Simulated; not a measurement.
# BC5: from a guess to a relaxed structure, part 3 of 4

Aim: relax a trial structure of BC5 and see where it ends.

DFT PBE, scalar-relativistic, plane waves, PAW. The steps go on from the part before.

## 6. Relaxation on the finer mesh

The end of the coarse run is made exact in the group found at a tolerance of 0.06 Å and reduced to its primitive cell.

Input file input.yaml:

```yaml
crystal:
  lattice:
    - [3.342409581, 0.0, 0.0]
    - [-1.6712047905, 2.894611607, 0.0]
    - [0.0, 0.0, 6.4036871956]
  atoms:
    - { symbol: B, position: [0.0, 0.0, 0.5] }
    - { symbol: C, position: [0.7582747099, 0.0, 0.0] }
    - { symbol: C, position: [0.2417252901, 0.2417252901, 0.0] }
    - { symbol: C, position: [0.0, 0.7582747099, 0.0] }
    - { symbol: C, position: [0.6666666667, 0.3333333333, 0.5] }
    - { symbol: C, position: [0.3333333333, 0.6666666667, 0.5] }
basis:
  ecutwfc: 420
kpoints:
  mp_grid: { grid: [12, 12, 6] }
hamiltonian:
  xc: pbe
scf:
  occupations: { method: gaussian, width: 0.1 }
output:
  forces: true
  stress: true
  eigenvalues: true
relax:
  adjacent_minimum: "off"
  f_tol: 0.01
  max_steps: 80
  cell: { stress_tol: 0.05 }
```

Launch:

```
> dft run input.yaml --threads 1 --pin off --max-ram 2560MiB --backend cpu --events-out ev --progress --plain --runs-dir out
```

The log of the run:

```text
Warning: RAYON_NUM_THREADS=1 ignored (pool sized by the plan → 1); use --threads N
Engine: dft, aarch64-unknown-linux-gnu
Pseudopotentials: kind: paw
Pseudopotential: B, paw, valence charge 3, recommended cutoff 420 eV (normal), B.paw
Pseudopotential: C, paw, valence charge 4, recommended cutoff 420 eV (normal), C.paw
Functional definition: PBE
  parameter kappa = 0.804
  parameter beta = 0.06672455060314922
  exchange = pbe_x(kappa = kappa, mu = beta*pi^2/3)
  correlation = pbe_c(beta = beta)
Crystal: 6 atoms, lattice volume = 61.956 Å³
Basis set: ecut = 420 eV, 1221 PW (Γ), exchange–correlation on 48×48×90 points (8 copies of the dense FFT grid, shifted against one another)
Bands: 18, of which v1, the nominal top of the filled ones, is band 12 counted from 1 (11 counted from 0)
Symmetry: 12 space group operations
Space group: P-62m (ITA 189), of the structure as read, at distance tolerance 4.0e-5 Å
k-points: 76 of 864 (time reversal used)
Non-local potential: B, projectors of the file, l = 0: 2, l = 1: 2, l = 2: 1
Non-local potential: C, projectors of the file, l = 0: 2, l = 1: 2, l = 2: 1
PAW form: soft (Blöchl's): semilocal exchange-correlation on the pseudo side does not see the compensation charge
PAW one-centre angular grid: B, 110 points (default); XC on 64 Gauss nodes
PAW one-centre angular grid: C, 110 points (default); XC on 64 Gauss nodes
Initial density: superposition of atomic densities (neutral atoms: chi_scale 0, normalization atom), corrected by the library's trained network
Initial wavefunctions: pseudopotential atomic-orbital guess
Functional: x = pbe(κ = 0.804, μ = 0.2195149727645171), c = pbe(β = 0.06672455060314922)
SCF iter   1: F=—  HF=-1390.880525 eV  |F-HF|=—  |Δ(HF+E_count)|=         —  Δρ=3.24e-2  dr2=3.68e0  ethr=1.77e-3  ⟨swp⟩=5.2  Hψ=6678  notcnv=0
preconditioner: auto → none  [insulator: Δε(μ)=0.096 eV  Ē_g=9.859 eV  σ=0.100 eV  W_gap=0.50  n_scr=10 (ndim 8)  ℏωp=22.6 eV  f_vac=0.000  D(μ)=0.72/eV (n_scr^D=2)  ε∞_Penn≈6.3]
SCF iter   2: F=—  HF=-1390.678066 eV  |F-HF|=—  |Δ(HF+E_count)|=   2.02e-1  Δρ=2.49e-2  dr2=1.55e0  ethr=1.77e-3  ⟨swp⟩=2.0  Hψ=2327  notcnv=0  defer=45
SCF iter   3: F=—  HF=-1390.585039 eV  |F-HF|=—  |Δ(HF+E_count)|=   9.30e-2  Δρ=4.43e-3  dr2=3.85e-2  ethr=1.77e-3  ⟨swp⟩=1.1  Hψ=1954  notcnv=0  defer=28
SCF iter   4: F=—  HF=-1390.582835 eV  |F-HF|=—  |Δ(HF+E_count)|=   2.20e-3  Δρ=1.97e-3  dr2=8.28e-4  ethr=1.68e-4  ⟨swp⟩=1.0  Hψ=1321  notcnv=0  defer=49
SCF iter   5: F=—  HF=-1390.583218 eV  |F-HF|=—  |Δ(HF+E_count)|=   3.83e-4  Δρ=3.69e-4  dr2=4.51e-5  ethr=3.60e-6  ⟨swp⟩=2.1  Hψ=2043  notcnv=0  defer=49
SCF iter   6: F=—  HF=-1390.583249 eV  |F-HF|=—  |Δ(HF+E_count)|=   3.08e-5  Δρ=1.07e-4  dr2=4.60e-6  ethr=1.96e-7  ⟨swp⟩=1.9  Hψ=2040  notcnv=0  defer=49
SCF iter   7: F=-1390.583251 eV  HF=-1390.583251 eV  |F-HF|=4.96e-9  |Δ(HF+E_count)|=   2.29e-6  Δρ=6.52e-6  dr2=1.51e-8  ethr=4.35e-10  ⟨swp⟩=7.3  Hψ=6639  notcnv=0
SCF 1 converged in 7 iterations: F = -1390.583251 eV  dr2 = 1.51e-8
relax step   1: F+E_penalty+E_count = -1390.58325087 eV  Δ(F+E_penalty+E_count) = +0.000e0 eV  max|allowed force component| = 8.320e-2 eV/Å  Δτ_max = 0.0000 Å  P = -0.255 GPa  Ω = 61.956 Å³  (7 SCF iters, dr2 threshold 1.00e-7 eV, accepted)
Crystal: 6 atoms, lattice volume = 63.078 Å³
Basis set: ecut = 420 eV, 1257 PW (Γ), exchange–correlation on 48×48×90 points (8 copies of the dense FFT grid, shifted against one another)
Initial density: handed on by an earlier stage of this run
Initial wavefunctions: those handed on with the density
iter 1 solved again at ethr=3.55e-5 eV; its pass at ethr=3.10e-3 eV (dr2=8.17e-3 eV) is discarded
SCF iter   1: F=—  HF=-1390.585745 eV  |F-HF|=—  |Δ(HF+E_count)|=         —  Δρ=1.96e-3  dr2=8.16e-3  ethr=3.55e-5  ⟨swp⟩=1.3  Hψ=9394  notcnv=0
preconditioner: auto → Kerker (q_TF=auto, 2.306 Å⁻¹)  [metal: Δε(μ)=0.002 eV  Ē_g=9.897 eV  σ=0.100 eV  W_gap=0.01  n_scr=10 (ndim 8)  ℏωp=22.4 eV  f_vac=0.000  D(μ)=2.59/eV (n_scr^D=22)]
SCF iter   2: F=—  HF=-1390.585319 eV  |F-HF|=—  |Δ(HF+E_count)|=   4.27e-4  Δρ=1.09e-3  dr2=2.45e-3  ethr=3.55e-5  ⟨swp⟩=1.0  Hψ=1368  notcnv=0
SCF iter   3: F=—  HF=-1390.585155 eV  |F-HF|=—  |Δ(HF+E_count)|=   1.63e-4  Δρ=2.22e-4  dr2=5.25e-5  ethr=1.06e-5  ⟨swp⟩=1.4  Hψ=1395  notcnv=0
SCF iter   4: F=—  HF=-1390.585175 eV  |F-HF|=—  |Δ(HF+E_count)|=   2.00e-5  Δρ=7.81e-5  dr2=4.49e-6  ethr=2.28e-7  ⟨swp⟩=2.0  Hψ=1943  notcnv=0
SCF iter   5: F=—  HF=-1390.585179 eV  |F-HF|=—  |Δ(HF+E_count)|=   3.53e-6  Δρ=2.16e-5  dr2=7.71e-7  ethr=1.95e-8  ⟨swp⟩=2.6  Hψ=2324  notcnv=0
SCF iter   6: F=-1390.585179 eV  HF=-1390.585179 eV  |F-HF|=6.14e-9  |Δ(HF+E_count)|=   2.05e-7  Δρ=5.19e-6  dr2=1.76e-8  ethr=2.61e-9  ⟨swp⟩=5.0  Hψ=5720  notcnv=0
SCF 2 converged in 6 iterations: F = -1390.585179 eV  dr2 = 1.76e-8
relax step   2: F+E_penalty+E_count = -1390.58517881 eV  Δ(F+E_penalty+E_count) = -1.928e-3 eV  max|allowed force component| = 8.740e-2 eV/Å  Δτ_max = 0.0001 Å  P = -0.007 GPa  Ω = 63.078 Å³  energy of the carried Pulay correction = -2.481e-3 eV  (6 SCF iters, dr2 threshold 6.00e-7 eV, accepted)
Crystal: 6 atoms, lattice volume = 63.882 Å³
Basis set: ecut = 420 eV, 1271 PW (Γ), exchange–correlation on 48×48×90 points (8 copies of the dense FFT grid, shifted against one another)
iter 1 solved again at ethr=3.47e-6 eV; its pass at ethr=3.10e-3 eV (dr2=7.99e-4 eV) is discarded
SCF iter   1: F=—  HF=-1390.584434 eV  |F-HF|=—  |Δ(HF+E_count)|=         —  Δρ=8.43e-4  dr2=7.79e-4  ethr=3.47e-6  ⟨swp⟩=1.9  Hψ=9746  notcnv=0
preconditioner: auto → Kerker (q_TF=auto, 2.301 Å⁻¹)  [metal: Δε(μ)=0.003 eV  Ē_g=9.897 eV  σ=0.100 eV  W_gap=0.02  n_scr=10 (ndim 8)  ℏωp=22.3 eV  f_vac=0.000  D(μ)=2.38/eV (n_scr^D=22)]
SCF iter   2: F=—  HF=-1390.584405 eV  |F-HF|=—  |Δ(HF+E_count)|=   2.95e-5  Δρ=5.15e-4  dr2=2.77e-4  ethr=3.39e-6  ⟨swp⟩=1.0  Hψ=1368  notcnv=0
SCF iter   3: F=—  HF=-1390.584422 eV  |F-HF|=—  |Δ(HF+E_count)|=   1.70e-5  Δρ=1.02e-4  dr2=9.28e-6  ethr=1.20e-6  ⟨swp⟩=2.1  Hψ=2083  notcnv=0
SCF iter   4: F=—  HF=-1390.584426 eV  |F-HF|=—  |Δ(HF+E_count)|=   4.18e-6  Δρ=3.41e-5  dr2=1.70e-6  ethr=4.04e-8  ⟨swp⟩=2.3  Hψ=1985  notcnv=0
iter 5 did not close the SCF: its close was put off for the readings that it lacked (scf_convergence_deferred on its scf_iter line)
SCF iter   5: F=-1390.584427 eV  HF=-1390.584427 eV  |F-HF|=7.17e-8  |Δ(HF+E_count)|=   6.98e-7  Δρ=1.01e-5  dr2=1.35e-7  ethr=7.39e-9  ⟨swp⟩=2.9  Hψ=2437  notcnv=0
SCF iter   6: F=-1390.584427 eV  HF=-1390.584427 eV  |F-HF|=8.25e-11  |Δ(HF+E_count)|=   7.71e-9  Δρ=1.44e-6  dr2=1.98e-9  ethr=5.87e-10  ⟨swp⟩=2.0  Hψ=4807  notcnv=0
SCF 3 converged in 6 iterations: F = -1390.584427 eV  dr2 = 1.98e-9
relax step   3: F+E_penalty+E_count = -1390.58442679 eV  Δ(F+E_penalty+E_count) = +7.520e-4 eV  max|allowed force component| = 4.955e-2 eV/Å  Δτ_max = 0.0009 Å  P = +0.091 GPa  Ω = 63.882 Å³  energy of the carried Pulay correction = -4.232e-3 eV  (6 SCF iters, dr2 threshold 4.77e-7 eV, accepted)
[... from here on, the SCF cycles and remarks between the steps are left out ...]
relax step   4: F+E_penalty+E_count = -1390.58372671 eV  Δ(F+E_penalty+E_count) = +7.001e-4 eV  max|allowed force component| = 5.907e-2 eV/Å  Δτ_max = 0.0024 Å  P = +0.042 GPa  Ω = 64.249 Å³  energy of the carried Pulay correction = -5.023e-3 eV  (6 SCF iters, dr2 threshold 1.53e-7 eV, accepted)
relax step   5: F+E_penalty+E_count = -1390.58390766 eV  Δ(F+E_penalty+E_count) = -1.810e-4 eV  max|allowed force component| = 3.969e-3 eV/Å  Δτ_max = 0.0010 Å  P = -0.019 GPa  Ω = 64.200 Å³  energy of the carried Pulay correction = -4.918e-3 eV  (6 SCF iters, dr2 threshold 2.18e-7 eV, accepted)
relax step   6: F+E_penalty+E_count = -1390.59169818 eV  Δ(F+E_penalty+E_count) = -7.791e-3 eV  max|allowed force component| = 6.146e-3 eV/Å  Δτ_max = 0.0000 Å  P = +0.135 GPa  Ω = 64.200 Å³  stress off target by 3.68e-1 GPa  SCF on the basis re-selected at this cell (its energy is not comparable with the rows above)  (6 SCF iters)
relax step   7: F+E_penalty+E_count = -1390.59012211 eV  Δ(F+E_penalty+E_count) = +1.576e-3 eV  max|allowed force component| = 7.467e-3 eV/Å  Δτ_max = 0.0013 Å  P = -0.024 GPa  Ω = 65.481 Å³  energy of the carried Pulay correction = -3.270e-3 eV  (6 SCF iters, dr2 threshold 3.39e-7 eV, accepted)
relax step   8: F+E_penalty+E_count = -1390.58899140 eV  Δ(F+E_penalty+E_count) = +1.131e-3 eV  max|allowed force component| = 3.152e-3 eV/Å  Δτ_max = 0.0003 Å  P = -0.003 GPa  Ω = 65.947 Å³  energy of the carried Pulay correction = -4.557e-3 eV  (6 SCF iters, dr2 threshold 3.10e-8 eV, accepted)
relax step   9: F+E_penalty+E_count = -1390.59414297 eV  Δ(F+E_penalty+E_count) = -5.152e-3 eV  max|allowed force component| = 1.469e-3 eV/Å  Δτ_max = 0.0000 Å  P = +0.040 GPa  Ω = 65.947 Å³  stress off target by 1.38e-1 GPa  SCF on the basis re-selected at this cell (its energy is not comparable with the rows above)  (6 SCF iters)
relax step  10: F+E_penalty+E_count = -1390.59288736 eV  Δ(F+E_penalty+E_count) = +1.256e-3 eV  max|allowed force component| = 8.417e-4 eV/Å  Δτ_max = 0.0004 Å  P = -0.000 GPa  Ω = 66.563 Å³  energy of the carried Pulay correction = -1.546e-3 eV  (6 SCF iters, dr2 threshold 4.75e-8 eV, accepted)
relax step  11: F+E_penalty+E_count = -1390.59254102 eV  Δ(F+E_penalty+E_count) = +3.463e-4 eV  max|allowed force component| = 3.933e-4 eV/Å  Δτ_max = 0.0000 Å  P = +0.002 GPa  Ω = 66.699 Å³  energy of the carried Pulay correction = -1.904e-3 eV  (7 SCF iters, accepted)
iter 1 solved again at ethr=4.35e-8 eV; its pass at ethr=3.10e-3 eV (dr2=1.00e-5 eV) is discarded
SCF iter   1: F=—  HF=-1390.594511 eV  |F-HF|=—  |Δ(HF+E_count)|=         —  Δρ=5.94e-5  dr2=3.57e-7  ethr=4.35e-8  ⟨swp⟩=3.4  Hψ=10554  notcnv=0
preconditioner: auto → Kerker (q_TF=auto, 2.285 Å⁻¹)  [metal: Δε(μ)=0.020 eV  Ē_g=9.849 eV  σ=0.100 eV  W_gap=0.11  n_scr=10 (ndim 8)  ℏωp=21.8 eV  f_vac=0.000  D(μ)=1.97/eV (n_scr^D=10)]
SCF iter   2: F=—  HF=-1390.594555 eV  |F-HF|=—  |Δ(HF+E_count)|=   4.41e-5  Δρ=3.16e-5  dr2=9.61e-8  ethr=1.55e-9  ⟨swp⟩=2.7  Hψ=2262  notcnv=0
SCF iter   3: F=—  HF=-1390.594555 eV  |F-HF|=—  |Δ(HF+E_count)|=   6.78e-7  Δρ=1.69e-6  dr2=9.46e-10  ethr=4.18e-10  ⟨swp⟩=2.0  Hψ=2261  notcnv=0
SCF iter   4: F=—  HF=-1390.594555 eV  |F-HF|=—  |Δ(HF+E_count)|=   1.65e-9  Δρ=2.80e-7  dr2=1.13e-10  ethr=4.11e-12  ⟨swp⟩=2.8  Hψ=2449  notcnv=0
iter 5 did not close the SCF: its close was put off for the readings that it lacked (scf_convergence_deferred on its scf_iter line)
SCF iter   5: F=-1390.594555 eV  HF=-1390.594555 eV  |F-HF|=4.55e-13  |Δ(HF+E_count)|=  4.89e-11  Δρ=1.09e-7  dr2=2.01e-11  ethr=1.00e-12  ⟨swp⟩=1.1  Hψ=1400  notcnv=0
SCF iter   6: F=-1390.594555 eV  HF=-1390.594555 eV  |F-HF|=6.82e-13  |Δ(HF+E_count)|=  6.14e-12  Δρ=2.15e-8  dr2=4.29e-13  ethr=1.00e-12  ⟨swp⟩=3.0  Hψ=4479  notcnv=0
SCF 12 converged in 6 iterations: F = -1390.594555 eV  dr2 = 4.29e-13
relax step  12: F+E_penalty+E_count = -1390.59455534 eV  Δ(F+E_penalty+E_count) = -2.014e-3 eV  max|allowed force component| = 2.557e-4 eV/Å  Δτ_max = 0.0000 Å  P = +0.009 GPa  Ω = 66.699 Å³  stress off target by 4.66e-2 GPa  SCF on the basis re-selected at this cell (its energy is not comparable with the rows above)  (6 SCF iters)
basis re-selected at this cell: Δ(F+E_penalty+E_count) = -2.014e-3 eV, ΔP = +0.007 GPa vs the last step (what re-selecting the basis moved, of the pressure what is left beyond the Pulay correction that the steps carried, after the strain that the cell walked since its last selection, with what the two solves' SCF thresholds leave and, on support functions, any second-order correction that the steps lacked; it is no measure of the basis error at this ecutwfc). This SCF's stress stands 4.66e-2 GPa from its target on what of the cell is left free (relax.cell.stress_tol is 5.00e-2 GPa) and its largest allowed force component is 2.56e-4 eV/Å (relax.f_tol is 1.00e-2 eV/Å): within both
SCF converged after 6 iterations
Free energy (F): -1390.594555 eV
Harris-Foulkes:  -1390.594555 eV  (|F-HF|=6.82e-13)
Internal energy: -1390.584711 eV  (E = F + TS)
E sigma→0 (E₀):  -1390.589633 eV
Entropy (-TS):   -0.009845 eV (-1.641 meV/atom)
Fermi energy:    5.013937 eV
--- Per-component energies (eV) ---
  E_band       = -56.433712
  E_kinetic    = 456.084854
  E_local      = -754.703859  (includes V_loc(G=0)·N_el)
  E_nonlocal   = 153.379667
  E_hartree    = 219.182252
  E_xc         = -261.662751
  E_vxc        = -321.330000  (∫ρ·V_xc dr)
  E_paw        = -568.564031  (= ΣΔE_a)
  E_vpaw       = -28.228884  (= ΣTr[D̂ρ^β])
  E_aug_tail   = 0.000016  (compensation charges beyond the density's cutoff)
  E_ewald      = -634.300858
  E_smearing   = -0.009845  (= −TS)
  E_closure    = -0.000000  (closes the sum)
  Σ components = -1390.594555   (vs F -1390.594555, Δ=0.00e0)
--- Forces (eV/Å), atoms counted from 1 ---
  atom   1  B      0.00000000    -0.00000000     0.00000000
  atom   2  C      0.00025569    -0.00000000     0.00000000
  atom   3  C     -0.00012784    -0.00022143     0.00000000
  atom   4  C     -0.00012784     0.00022143     0.00000000
  atom   5  C      0.00000000     0.00000000     0.00000000
  atom   6  C     -0.00000000    -0.00000000     0.00000000
  max |Σ_I F_I| component: 1.96e-15 eV/Å
--- Stress (GPa, compression-positive) ---
       -0.009053       0.000000       0.000000
        0.000000      -0.009053       0.000000
        0.000000       0.000000       0.046557
  P = ⅓ Tr σ = 0.0095 GPa (0.095 kbar)
--- Band table (eV; the first three rows and the last of 76) ---
  k-point 0: bands = ["-15.0142", "-11.1482", "-2.9331", "-2.3238", "-0.8404", "-0.8404", "0.1908", "1.1055", "1.1055", "2.4486", "2.4486", "2.5431", "3.9056", "3.9056", "7.3494", "8.5413", "8.9272", "9.2732"]
  k-point 1: bands = ["-15.0137", "-11.1505", "-2.9508", "-2.2363", "-0.8400", "-0.8400", "0.0763", "1.1059", "1.1059", "2.4483", "2.4483", "2.5433", "3.9043", "3.9043", "7.3948", "8.5135", "8.9582", "9.2783"]
  k-point 2: bands = ["-15.0129", "-11.1551", "-2.9785", "-2.0471", "-0.8397", "-0.8397", "-0.1725", "1.1063", "1.1063", "2.4471", "2.4471", "2.5438", "3.9014", "3.9014", "7.4752", "8.4666", "9.0101", "9.2870"]
  k-point 75: bands = ["-14.2241", "-7.2505", "-7.2505", "-5.3501", "-5.3501", "-4.9912", "-0.0946", "3.8223", "4.0667", "4.0667", "5.0439", "5.0439", "5.7961", "6.1623", "6.1623", "6.5907", "6.5907", "8.6167"]
--- Relaxed structure (9 steps of the walk, 9 accepted, 3 SCFs on fresh bases) ---
  F+E_penalty+E_count = -1390.59455534 eV   max|allowed force component| = 2.557e-4 eV/Å   (the final SCF, on the basis selected at the relaxed cell)
  cell:  # Å, volume = 66.6990 Å³
    - [3.348794216436533, 0.0, 0.0]
    - [-1.6743971082182665, 2.9001408634804413, 0.0]
    - [0.0, 0.0, 6.867707944690038]
  atoms:
    - { symbol: B, position: [-6.777498542445184e-21, -1.794760788363339e-20, 0.5] }
    - { symbol: C, position: [0.7595513800719692, -1.7947607883746943e-20, 0.0] }
    - { symbol: C, position: [0.24044861992803085, 0.2404486199280309, 0.0] }
    - { symbol: C, position: [1.6653345369377348e-16, 0.7595513800719695, 0.0] }
    - { symbol: C, position: [0.6666666666666667, 0.33333333333333337, 0.5] }
    - { symbol: C, position: [0.33333333333333337, 0.6666666666666669, 0.5] }
```

Run time: 87 s. Hardware: 1 thread of Arm Neoverse V2, shared host; peak memory 0.39 GiB.

Relaxation path:

```csv
step,energy from step 1 (eV/cell),largest force component (eV/Å),pressure (GPa),volume (Å³)
1,0.0000,0.0832,-0.26,61.96
2,-0.0019,0.0874,-0.01,63.08
3,-0.0012,0.0496,0.09,63.88
4,-0.0005,0.0591,0.04,64.25
5,-0.0007,0.0040,-0.02,64.20
6,-0.0084,0.0061,0.14,64.20
7,-0.0069,0.0075,-0.02,65.48
8,-0.0057,0.0032,0.00,65.95
9,-0.0109,0.0015,0.04,65.95
10,-0.0096,0.0008,0.00,66.56
11,-0.0093,0.0004,0.00,66.70
12,-0.0113,0.0003,0.01,66.70
```

Step 1 is the start. Steps 6, 9, 12 each repeat the geometry before them on a plane-wave basis chosen anew, so the energy can jump there without any move. The walk judges its steps with a correction for the finite basis (Pulay term) that this column leaves out, so accepted steps can climb here and lower ones be refused.

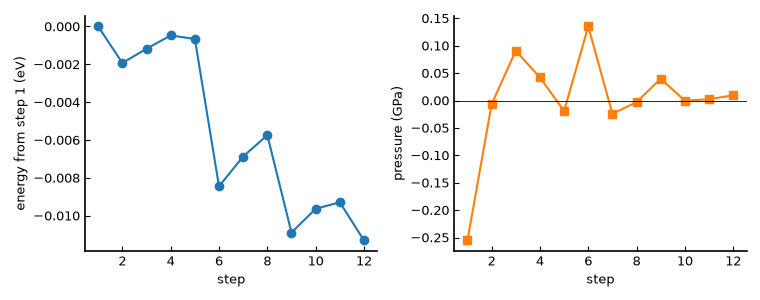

Energy and pressure along the relaxation.

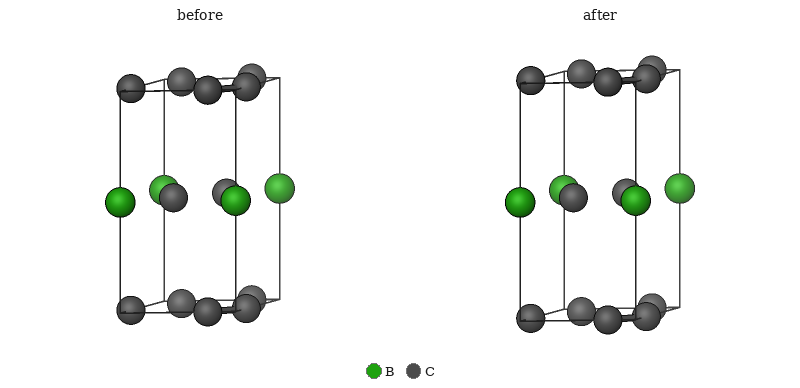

The structure before (left) and after (right) the relaxation, drawn at the same scale.

|  | before | after | change |
| --- | --- | --- | --- |
| a (Å) | 3.342 | 3.349 | +0.2 % |
| b (Å) | 3.342 | 3.349 | +0.2 % |
| c (Å) | 6.404 | 6.868 | +7.2 % |
| volume (Å³/atom) | 10.33 | 11.12 | +7.7 % |
| shortest distance (Å) | 1.399 | 1.395 | -0.3 % |
| space group (0.01 Å) | P-62m | P-62m | same |

The run keeps the 12 symmetry operations of the start, so it could not have lowered the symmetry.

[end of part 3 of 4]
